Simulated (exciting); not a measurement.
**A series of single points on SbP**

System: SbP (2 atoms in the cell).
Method: Kohn-Sham DFT of a periodic cell, PBE, all-electron LAPW+lo, shipped species files, no spin polarisation (exciting sodium).

The 7 runs differ only in the geometry, by an even scaling of the cell at fixed fractional positions. The structure was made by swapping elements on the sites of another compound; it need not be a known phase.

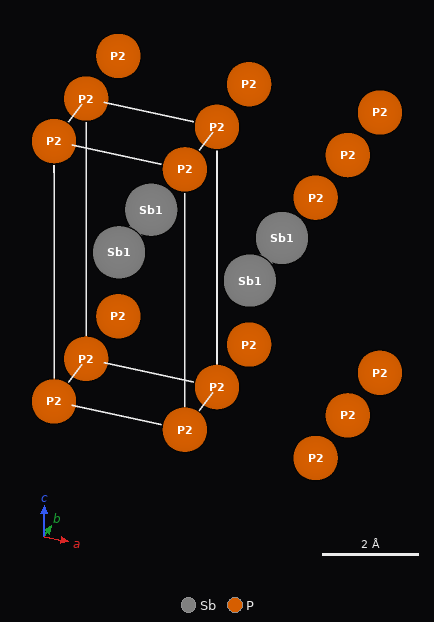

Figure 1. The structure of run 4 (ball-and-stick view of the cell of the calculation, repeated 2 × 2 × 1, seen slightly off an axis; atoms are numbered from 1 in the order of the input). An atom can appear more than once, as a periodic image.

## Input of run 4
```
<input>
  <title>SbP</title>
  <structure speciespath="./" tshift="false">
    <crystal scale="1">
      <basevect>6.863850549803 0.000000000000 0.000000000000</basevect>
      <basevect>-3.431925284350 5.944268942784 0.000000000000</basevect>
      <basevect>0.000000000000 0.000000000000 10.693739494835</basevect>
    </crystal>
    <species speciesfile="Sb.xml" rmt="2.3">
      <atom coord="0.333333330000 0.666666670000 0.500000000000"/>
    </species>
    <species speciesfile="P.xml" rmt="2">
      <atom coord="0.000000000000 0.000000000000 0.000000000000"/>
    </species>
  </structure>
  <groundstate do="fromscratch" ngridk="8 8 5" rgkmax="7.8" gmaxvr="14" lmaxapw="10" lmaxmat="10" lmaxvr="8" xctype="GGA_PBE" stype="Fermi Dirac" swidth="0.00183747" nempty="10" ValenceRelativity="iora*" epsengy="1e-05" epspot="1e-05" maxscl="60" tforce="true" outputlevel="normal"/>
  <properties>
    <chargedensityplot>
      <plot3d>
        <box grid="19 19 29">
          <origin coord="0 0 0"/>
          <point coord="1 0 0"/>
          <point coord="0 1 0"/>
          <point coord="0 0 1"/>
        </box>
      </plot3d>
    </chargedensityplot>
    <elfplot>
      <plot3d>
        <box grid="19 19 29">
          <origin coord="0 0 0"/>
          <point coord="1 0 0"/>
          <point coord="0 1 0"/>
          <point coord="0 0 1"/>
        </box>
      </plot3d>
    </elfplot>
    <exccplot>
      <plot3d>
        <box grid="19 19 29">
          <origin coord="0 0 0"/>
          <point coord="1 0 0"/>
          <point coord="0 1 0"/>
          <point coord="0 0 1"/>
        </box>
      </plot3d>
    </exccplot>
  </properties>
</input>
```

Command:
```bash
OMP_NUM_THREADS=1 exciting_smp
```

Run 5 has the same physical settings and fractional positions; its lattice vectors (Å) are:
```
   3.656248    0.000000    0.000000
  -1.828124    3.166404    0.000000
   0.000000    0.000000    5.696360
```

## Results, with one run withheld

| run | volume per atom (Å³) | free energy per atom, from the lowest run given (meV) |
| --- | --- | --- |
| 1 | 30.388 | 0.00 |
| 2 | 31.034 | 47.45 |
| 3 | 31.681 | 95.31 |
| 4 | 32.327 | 143.58 |
| 5 | 32.974 | ? |
| 6 | 33.620 | 240.04 |
| 7 | 34.267 | 288.30 |

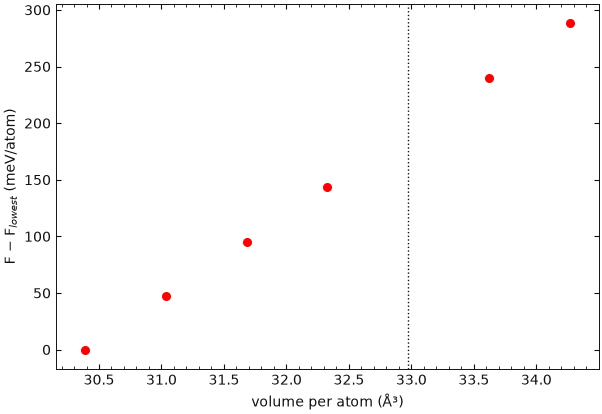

Figure 2. Free energy per atom of the runs given; the dotted line marks run 5.

Estimate the energy of run 5 from the others.

A cubic polynomial in V^(−2/3) (the Birch–Murnaghan form), fitted to the 6 runs given, misses them by at most 0.08 meV per atom. With x = V^(−2/3) − 0.09886 Å⁻², it reads F = 131.89 − 36409 x + 5.029e+05 x² + 3.5798e+06 x³ (meV per atom). At run 5 it gives 191.83 meV per atom, and the run itself gives 191.79. The fit has no minimum inside this range.

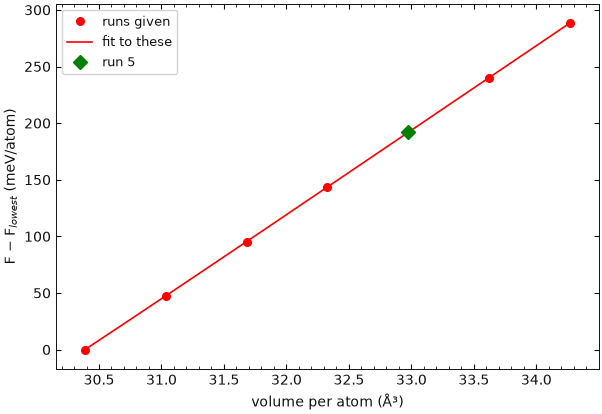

Figure 3. The fit and the withheld run.

## Some lines of the output (run 5)
```
[...]
 Absolute change in total energy   (target) :  0.157996E-04  ( 0.100000E-04)
 Total energy                               :     -6825.64134518
 Fermi energy                               :         0.12671415
 DOS at Fermi energy (states/Ha/cell)       :        92.37553063
 Absolute change in total energy   (target) :  0.146904E-04  ( 0.100000E-04)
 Total energy                               :     -6825.64134667
 Fermi energy                               :         0.12671414
 DOS at Fermi energy (states/Ha/cell)       :        92.37547210
 Absolute change in total energy   (target) :  0.148730E-05  ( 0.100000E-04)
 Total energy                               :     -6825.64134528
 DOS at Fermi energy (states/Ha/cell)       :        92.37548384
 Absolute change in total energy   (target) :  0.138974E-05  ( 0.100000E-04)
 Total energy                               :     -6825.64134524
 DOS at Fermi energy (states/Ha/cell)       :        92.37548380
```

Wall time of the runs with 2 atoms in the input: PBE equation of state (6 runs), 99 s to 1.8 min each; PBE single point, 1.9 min. They ran on one thread of Intel Xeon 6975P-C (Granite Rapids). This isn't a like-for-like benchmark. The hosts were shared, so the times are rough.
